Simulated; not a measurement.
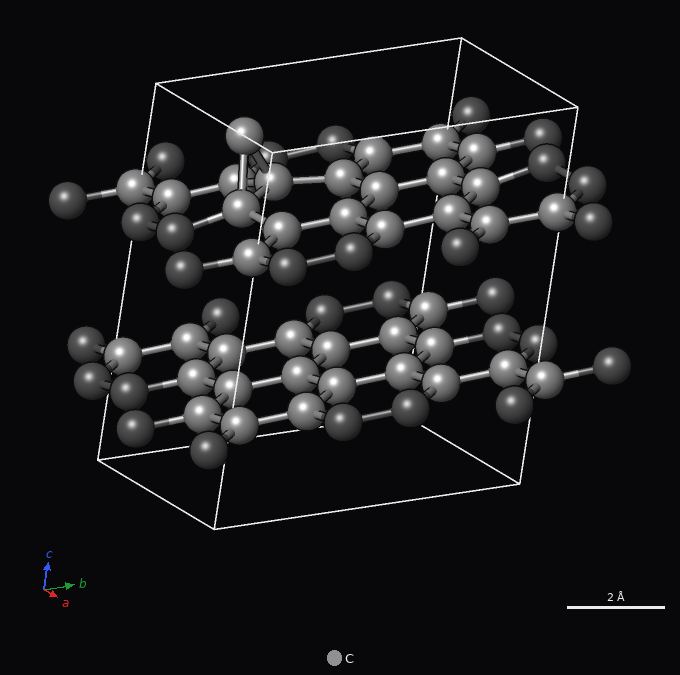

Figure 1. The structure as given in the input (ball-and-stick view of the cell of the calculation, seen slightly off an axis; neighbours outside the cell are drawn fainter). An atom can appear more than once, as a periodic image. Near neighbours in the periodic cell (some may lie outside the picture): C has 3 C at 1.40 to 1.46 Å; C has 4 C at 1.45 to 1.53 Å; C has 2 C at 1.53 Å.

Run report: C, single-point calculation

System: C (defect cell, 29 atoms in the cell).
Method: DFT, RPBE, plane waves, PAW, no spin polarisation.

The structure derives from a Materials Project entry. Figures and captions count atoms from 1; the log counts them from 0 in places.

### Input file
```yaml
crystal:
  lattice:
    - [6.1662906811, -2.1360657508, 0.0]
    - [1.2332581362, -6.4081972523, 0.0]
    - [2.4665162724, -2.8480876677, -8.5756693636]
  atoms:
    - { symbol: C, position: [0.2506519068, 0.8350594344, 0.2752299088] }
    - { symbol: C, position: [0.1079448438, 0.5494229528, 0.2746147771] }
    - { symbol: C, position: [-0.0349423378, 0.2636852042, 0.2748379542] }
    - { symbol: C, position: [0.8222543937, 0.9780771119, 0.2746651994] }
    - { symbol: C, position: [0.6791063429, 0.692308367, 0.2750407512] }
    - { symbol: C, position: [0.5364636059, 0.4065803198, 0.2747743382] }
    - { symbol: C, position: [0.3934295879, 0.1205491026, 0.2753978075] }
    - { symbol: C, position: [0.5839959044, 0.168376072, 0.2749222663] }
    - { symbol: C, position: [0.4408987548, 0.8824667051, 0.2757368117] }
    - { symbol: C, position: [0.2983177677, 0.5971153722, 0.274855965] }
    - { symbol: C, position: [0.1554954585, 0.3112051664, 0.2749418518] }
    - { symbol: C, position: [0.0126733705, 1.0256592295, 0.274811423] }
    - { symbol: C, position: [0.8698401815, 0.7399617988, 0.2745706023] }
    - { symbol: C, position: [0.7269829173, 0.4541847917, 0.2747494405] }
    - { symbol: C, position: [0.2664814729, 0.564784224, 0.7294543267] }
    - { symbol: C, position: [0.1236564011, 0.2723545018, 0.7256770899] }
    - { symbol: C, position: [0.9874418506, -0.0087334866, 0.7204712721] }
    - { symbol: C, position: [0.8427490579, 0.701130069, 0.7246304004] }
    - { symbol: C, position: [0.700565993, 0.4159144541, 0.7235584353] }
    - { symbol: C, position: [0.5549778969, 0.1144605198, 0.7554539951] }
    - { symbol: C, position: [0.4154007536, 0.8426274761, 0.7263146506] }
    - { symbol: C, position: [0.6064361553, 0.8840890873, 0.7296318205] }
    - { symbol: C, position: [0.4596867479, 0.6083215258, 0.7263285577] }
    - { symbol: C, position: [0.3005712816, 0.3172213295, 0.7552119088] }
    - { symbol: C, position: [0.1763236744, 0.0369245757, 0.7234563713] }
    - { symbol: C, position: [1.0334483566, 0.7509741385, 0.7246147325] }
    - { symbol: C, position: [0.8915226148, 0.4636905625, 0.7203201621] }
    - { symbol: C, position: [0.7515834793, 0.1789229954, 0.7260789395] }
    - { symbol: C, position: [0.375388292, 0.1644635895, 0.9097372975] }
basis:
  xc_grid: 2
kpoints:
  mp_grid: { grid: [4, 4, 4], shift: [0.0, 0.0, 0.0] }
hamiltonian:
  xc: rpbe
scf:
  occupations: { method: gaussian, width: 0.1 }
  initial_density: { chi_scale: 0.1 }
output:
  forces: true
  eigenvalues: true
```

Machine: 4 threads of Arm Neoverse V1, 24 GiB of memory available, shared host.

Run as:
```bash
dft run input.yaml --threads 4 --pin off --max-ram 10240MiB --backend cpu --events-out ev --progress --plain --runs-dir out
```

### The program's output
```
Engine: dft, aarch64-unknown-linux-gnu
Pseudopotentials: kind: paw
Pseudopotential: C, paw, valence charge 4, recommended cutoff 420 eV (normal), C.paw
Functional definition: RPBE
  parameter kappa = 0.804
  parameter beta = 0.06672455060314922
  exchange = rpbe_x(kappa = kappa, mu = beta*pi^2/3)
  correlation = pbe_c(beta = beta)
Crystal: 29 atoms, lattice volume = 316.275 Å³
Basis set: ecut = 420 eV, 6125 PW (Γ), exchange–correlation on 90×90×128 points (8 copies of the dense FFT grid, shifted against one another)
Bands: 87, of which v1, the nominal top of the filled ones, is band 58 counted from 1 (57 counted from 0)
Symmetry: 1 space group operations
Space group: P1 (ITA 1), of the structure as read, at distance tolerance 6.8e-5 Å
k-points: 36 of 64 (time reversal used)
Non-local potential: C, projectors of the file, l = 0: 2, l = 1: 2, l = 2: 1
PAW form: soft (Blöchl's): semilocal exchange-correlation on the pseudo side does not see the compensation charge
PAW frozen core: C, regenerated for the run's functional, and the local potential with it (the file was generated under x = pbe(κ = 0.804, μ = 0.2195149727645171), c = pbe(β = 0.06672455060314922))
PAW one-centre angular grid: C, 110 points (default); XC on 64 Gauss nodes
Initial density: superposition of atomic densities (chi_scale 0.1, normalization cell)
Initial wavefunctions: pseudopotential atomic-orbital guess
Functional: x = rpbe, c = pbe(β = 0.06672455060314922)
SCF iter   1: F=—  HF=-7322.983700 eV  |F-HF|=—  |Δ(HF+E_count)|=         —  Δρ=1.15e-1  dr2=3.80e1  ethr=3.10e-3  ⟨swp⟩=8.2  Hψ=16577  notcnv=0  defer=388
preconditioner: auto → Resta (q_TF=auto, 2.308 Å⁻¹)  ε∞=3.0  [insulator: Δε(μ)=0.306 eV  Ē_g=15.919 eV  σ=0.100 eV  W_gap=0.97  n_scr=72 (ndim 8)  ℏωp=22.5 eV  f_vac=0.100  D(μ)=0.14/eV (n_scr^D=0)  ε∞_Penn≈3.0]
SCF iter   2: F=—  HF=-7312.480045 eV  |F-HF|=—  |Δ(HF+E_count)|=    1.05e1  Δρ=5.67e-2  dr2=9.88e0  ethr=3.10e-3  ⟨swp⟩=3.0  Hψ=6206  notcnv=0  defer=779
preconditioner: auto → LDOS  [insulator: Δε(μ)=0.200 eV  Ē_g=15.635 eV  σ=0.100 eV  W_gap=0.56  n_scr=72 (ndim 8)  ℏωp=22.5 eV  f_vac=0.105  D(μ)=2.29/eV (n_scr^D=8)  ε∞_Penn≈3.1  β→1.0]
SCF iter   3: F=—  HF=-7308.943131 eV  |F-HF|=—  |Δ(HF+E_count)|=    3.54e0  Δρ=1.34e-2  dr2=6.59e-1  ethr=3.10e-3  ⟨swp⟩=3.1  Hψ=5211  notcnv=0  defer=89
automatic band count: iteration 3 solves 67 bands in place of 87: the levels show a gap, and the empty bands left out lie too high to hold charge; the band table lists the bands solved (type scf.n_extra_bands for more)
SCF iter   4: F=—  HF=-7308.922542 eV  |F-HF|=—  |Δ(HF+E_count)|=   2.06e-2  Δρ=6.69e-3  dr2=2.36e-1  ethr=5.68e-4  ⟨swp⟩=5.4  Hψ=7065  notcnv=0  defer=609
automatic band count: iteration 4 solves 87 bands in place of 67: the levels no longer show a gap clear of their residuals, so the SCF keeps every band
SCF iter   5: F=—  HF=-7308.909554 eV  |F-HF|=—  |Δ(HF+E_count)|=   1.30e-2  Δρ=2.67e-3  dr2=3.20e-2  ethr=2.04e-4  ⟨swp⟩=2.0  Hψ=5449  notcnv=0  defer=713
SCF iter   6: F=—  HF=-7308.903481 eV  |F-HF|=—  |Δ(HF+E_count)|=   6.07e-3  Δρ=6.48e-4  dr2=2.20e-3  ethr=2.76e-5  ⟨swp⟩=2.0  Hψ=4433  notcnv=0  defer=713
SCF iter   7: F=—  HF=-7308.903366 eV  |F-HF|=—  |Δ(HF+E_count)|=   1.15e-4  Δρ=1.90e-4  dr2=2.92e-4  ethr=1.90e-6  ⟨swp⟩=2.0  Hψ=4419  notcnv=0  defer=713
SCF iter   8: F=—  HF=-7308.903353 eV  |F-HF|=—  |Δ(HF+E_count)|=   1.30e-5  Δρ=1.10e-4  dr2=8.91e-5  ethr=2.52e-7  ⟨swp⟩=2.0  Hψ=3978  notcnv=0  defer=713
SCF iter   9: F=—  HF=-7308.903080 eV  |F-HF|=—  |Δ(HF+E_count)|=   2.73e-4  Δρ=5.57e-5  dr2=2.13e-5  ethr=7.68e-8  ⟨swp⟩=2.0  Hψ=4126  notcnv=0  defer=715
SCF iter  10: F=—  HF=-7308.903076 eV  |F-HF|=—  |Δ(HF+E_count)|=   3.68e-6  Δρ=1.46e-5  dr2=1.03e-6  ethr=1.84e-8  ⟨swp⟩=2.0  Hψ=3858  notcnv=0  defer=716
SCF iter  11: F=—  HF=-7308.903077 eV  |F-HF|=—  |Δ(HF+E_count)|=   5.16e-7  Δρ=5.32e-6  dr2=1.56e-7  ethr=8.87e-10  ⟨swp⟩=2.0  Hψ=4045  notcnv=0  defer=716
SCF iter  12: F=-7308.903077 eV  HF=-7308.903077 eV  |F-HF|=7.57e-9  |Δ(HF+E_count)|=   3.51e-8  Δρ=2.18e-6  dr2=2.69e-8  ethr=8.62e-11  ⟨swp⟩=19.2  Hψ=20185  notcnv=0
SCF 1 converged in 12 iterations: F = -7308.903077 eV  dr2 = 2.69e-8
  greatest PAW one-centre occupation: 0.742 electrons in one spin orbital (limit 2), on the C atom at site 28 (counted from 0), in its partial waves of l = 0
```

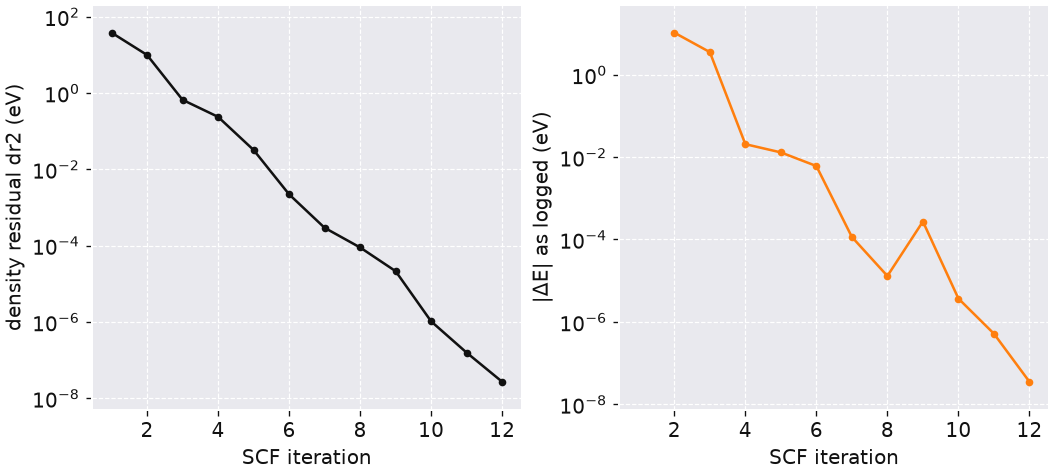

Figure 2. Convergence of the self-consistent field: density residual dr2 and size of the energy change against the SCF iteration. The residual falls at every step.

```
SCF converged after 12 iterations
Free energy (F): -7308.903077 eV
Harris-Foulkes:  -7308.903077 eV  (|F-HF|=7.57e-9)
Internal energy: -7308.891099 eV  (E = F + TS)
E sigma→0 (E₀):  -7308.897088 eV
Entropy (-TS):   -0.011978 eV (-0.413 meV/atom)
Fermi energy:    4.522711 eV
--- Per-component energies (eV) ---
  E_band       = -487.577001
  E_kinetic    = 2630.704688
  E_local      = -6538.553282  (includes V_loc(G=0)·N_el)
  E_nonlocal   = 775.420665
  E_hartree    = 2276.448187
  E_xc         = -1396.001944
  E_vxc        = -1724.861311  (∫ρ·V_xc dr)
  E_paw        = -2912.108867  (= ΣΔE_a)
  E_vpaw       = -183.182748  (= ΣTr[D̂ρ^β])
  E_aug_tail   = 0.000212  (compensation charges beyond the density's cutoff)
  E_ewald      = -2144.371140
  E_core_change = -0.429618  (= ΣΔE_core)
  E_smearing   = -0.011978  (= −TS)
  E_closure    = 0.000000  (closes the sum)
  Σ components = -7308.903077   (vs F -7308.903077, Δ=0.00e0)
--- Forces (eV/Å), atoms counted from 1 ---
  atom   1  C      0.00382879     0.00186141    -0.00176865
  atom   2  C      0.00168103     0.00132435     0.01714782
  atom   3  C     -0.00006100    -0.00409143     0.00486386
  atom   4  C      0.00369236     0.00259087     0.01498593
  atom   5  C     -0.00038847    -0.00130561     0.01294886
  atom   6  C     -0.00362312     0.00288529     0.01295798
  atom   7  C     -0.00270227    -0.00282487    -0.00252454
  atom   8  C     -0.00303688    -0.00284038     0.01178387
  atom   9  C     -0.00166645     0.00146078    -0.00271380
  atom  10  C      0.00029450    -0.00144005     0.01193116
  atom  11  C     -0.00131358     0.00009340     0.00193581
  atom  12  C     -0.00161057     0.00015626     0.00302732
  atom  13  C      0.00078173    -0.00416315     0.01764479
  atom  14  C      0.00692416     0.00216730     0.01418106
  atom  15  C      0.00043451     0.00249919     0.00842860
  atom  16  C      0.00071401    -0.00346373     0.01651344
  atom  17  C     -0.01468245     0.01492999     0.00281724
  atom  18  C     -0.00662090     0.00540868    -0.00950954
  atom  19  C     -0.00512282    -0.00128918    -0.00428285
  atom  20  C      0.00783161    -0.00182003     0.02666346
  atom  21  C     -0.00690553    -0.01113715    -0.00869482
  atom  22  C     -0.00294456     0.01687498     0.01623096
  atom  23  C      0.00284311     0.00470469    -0.00805984
  atom  24  C     -0.01734282    -0.00751186     0.05465920
  atom  25  C      0.01412274     0.00191106    -0.00304836
  atom  26  C      0.00476613    -0.01157978    -0.01036223
  atom  27  C     -0.00083737    -0.00133823     0.00365233
  atom  28  C      0.01556100    -0.00223994     0.02086643
  atom  29  C      0.00538455    -0.00182193    -0.22231997
  max |Σ_I F_I| component: 4.45e-5 eV/Å
--- Band table (eV; the first three rows and the last of 36) ---
  k-point 0: bands = ["-15.3843", "-14.4525", "-13.1672", "-11.8012", "-11.7686", "-11.7025", "-11.6090", "-11.5860", "-11.1604", "-11.1568", "-11.1535", "-11.1437", "-11.1423", "-11.1372", "-7.3884", "-5.7340", "-5.6140", "-5.6118", "-5.4760", "-5.4510", "-4.9872", "-4.9868", "-4.9851", "-4.9841", "-4.9827", "-4.9819", "-4.2176", "-2.9378", "-2.9127", "-2.7911", "-2.7719", "-2.7114", "-2.6526", "-2.3507", "-2.1743", "-2.1735", "-2.1723", "-2.1685", "-2.1677", "-2.1644", "-1.4545", "-0.3872", "0.6112", "0.7544", "0.8635", "0.8821", "1.2125", "1.3109", "1.3187", "1.3544", "1.3628", "1.3921", "1.4887", "1.7239", "2.1066", "2.1080", "2.7123", "3.9304", "5.0419", "7.1860", "8.6530", "8.6722", "8.6964", "8.8485", "8.9888", "9.1334", "9.1506", "9.1592", "9.1736", "9.1863", "9.2007", "10.9968", "11.8987", "12.6200", "12.7503", "12.9355", "12.9708", "13.0490", "13.2727", "13.4834", "13.4853", "13.6135", "13.7124", "13.9361", "14.0937", "14.1792", "14.2345"]
  k-point 1: bands = ["-15.3841", "-14.4529", "-13.1671", "-11.8013", "-11.7687", "-11.7026", "-11.6091", "-11.5861", "-11.1604", "-11.1567", "-11.1535", "-11.1436", "-11.1422", "-11.1371", "-7.3882", "-5.7340", "-5.6140", "-5.6118", "-5.4760", "-5.4510", "-4.9873", "-4.9868", "-4.9851", "-4.9842", "-4.9828", "-4.9820", "-4.2125", "-2.9379", "-2.8850", "-2.7900", "-2.7720", "-2.7115", "-2.6499", "-2.4177", "-2.1744", "-2.1736", "-2.1723", "-2.1686", "-2.1678", "-2.1645", "-1.4324", "-0.3914", "0.6033", "0.7405", "0.8397", "0.8826", "1.2206", "1.3166", "1.3358", "1.3514", "1.3810", "1.4249", "1.4988", "1.7267", "2.1064", "2.1079", "2.6949", "3.9225", "5.0358", "7.1753", "8.6586", "8.6766", "8.7040", "8.9917", "9.0721", "9.1348", "9.1532", "9.1637", "9.1808", "9.1904", "9.2192", "10.9846", "11.1054", "12.5425", "12.6109", "12.8580", "12.9035", "12.9209", "13.2916", "13.4830", "13.4849", "13.5993", "13.6484", "13.9165", "14.0388", "14.1689", "14.2442"]
  k-point 2: bands = ["-15.3839", "-14.4533", "-13.1670", "-11.8013", "-11.7688", "-11.7027", "-11.6092", "-11.5862", "-11.1603", "-11.1566", "-11.1534", "-11.1435", "-11.1421", "-11.1370", "-7.3881", "-5.7341", "-5.6140", "-5.6118", "-5.4760", "-5.4510", "-4.9875", "-4.9869", "-4.9852", "-4.9843", "-4.9830", "-4.9821", "-4.2074", "-2.9380", "-2.8510", "-2.7867", "-2.7721", "-2.7116", "-2.6432", "-2.4950", "-2.1745", "-2.1737", "-2.1724", "-2.1687", "-2.1678", "-2.1645", "-1.4125", "-0.3957", "0.5960", "0.7268", "0.8368", "0.8550", "1.2420", "1.3300", "1.3473", "1.3737", "1.4025", "1.4226", "1.5070", "1.7292", "2.1066", "2.1081", "2.6773", "3.9146", "5.0298", "7.1663", "8.6639", "8.6818", "8.7102", "8.9959", "9.1276", "9.1347", "9.1487", "9.1546", "9.1741", "9.1879", "9.8862", "10.0337", "10.9750", "12.5484", "12.6380", "12.6581", "12.7115", "12.7649", "13.2117", "13.4578", "13.4836", "13.4855", "13.7401", "13.9656", "14.1337", "14.2611", "14.4269"]
  k-point 35: bands = ["-14.9264", "-14.1474", "-13.6185", "-13.6042", "-12.9221", "-12.5640", "-11.9576", "-11.9562", "-10.5675", "-9.6900", "-9.4627", "-9.2213", "-8.9026", "-8.8959", "-8.6886", "-8.1312", "-7.9176", "-7.6956", "-7.1118", "-7.1082", "-5.9819", "-4.9445", "-4.6130", "-4.4742", "-4.1854", "-4.1845", "-3.9413", "-3.9351", "-3.6250", "-2.2502", "-1.8899", "-1.5506", "-1.5211", "-1.4797", "-1.4265", "-1.2868", "-1.2197", "-1.1698", "-0.9410", "-0.9351", "-0.8510", "-0.6014", "-0.5915", "-0.5268", "-0.0901", "0.0140", "0.3550", "0.4217", "0.5348", "0.5399", "1.2134", "2.0114", "2.4688", "2.8005", "3.1937", "3.5292", "3.5551", "3.9015", "4.4681", "5.8407", "6.5977", "6.6300", "6.8246", "7.1878", "8.0248", "8.9377", "9.7333", "10.2192", "10.2881", "10.3793", "10.6809", "11.8557", "12.2586", "12.3994", "12.4880", "12.5708", "12.6501", "12.6956", "12.9708", "13.1584", "13.3318", "13.3747", "13.4745", "13.5304", "13.6885", "13.8449", "13.8754"]
```

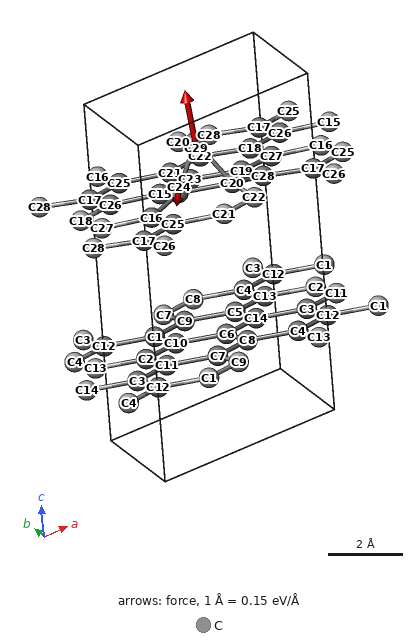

Figure 3. Forces on the atoms as red arrows (ball-and-stick view of the cell of the calculation, seen slightly off an axis; neighbours outside the cell are drawn fainter; atoms are numbered from 1 in the order of the input); the smallest are left out. The largest act on C29 (0.22 eV/Å). The geometry is not a stationary point of this energy.

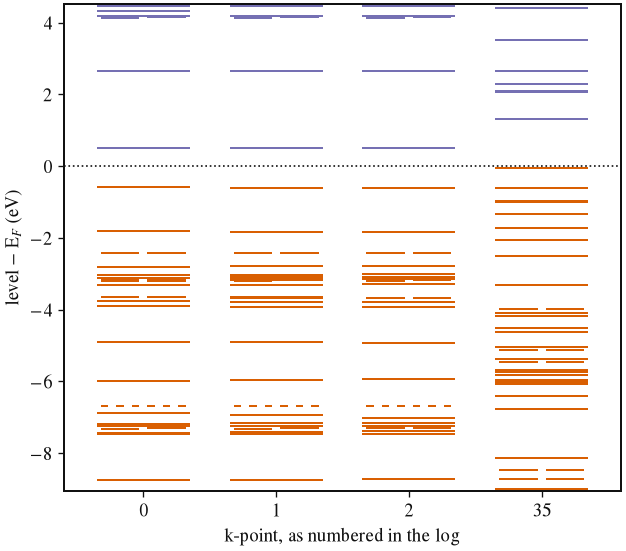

Figure 4. Kohn–Sham levels near the Fermi level (dotted) at the few k-points that the log prints; levels within 0.02 eV of each other stand side by side. The system is metallic on the full mesh.

### Results in brief

| quantity | value |
| --- | --- |
| outcome | converged |
| electrons treated | 116 |
| free energy | −7308.9031 eV |
| Fermi energy | 4.523 eV |
| gap on the k-point mesh | none (metallic) |
| largest force (length of the vector) | 0.222 eV/Å |
| wall time | 41 s (CPU time 2.7 min) |
| peak memory | 1.2 GiB |

### Notes

Settings chosen away from the usual ones: hamiltonian.xc set to rpbe (from pbe); scf.initial_density.chi_scale set to 0.1; basis.ecutwfc removed.
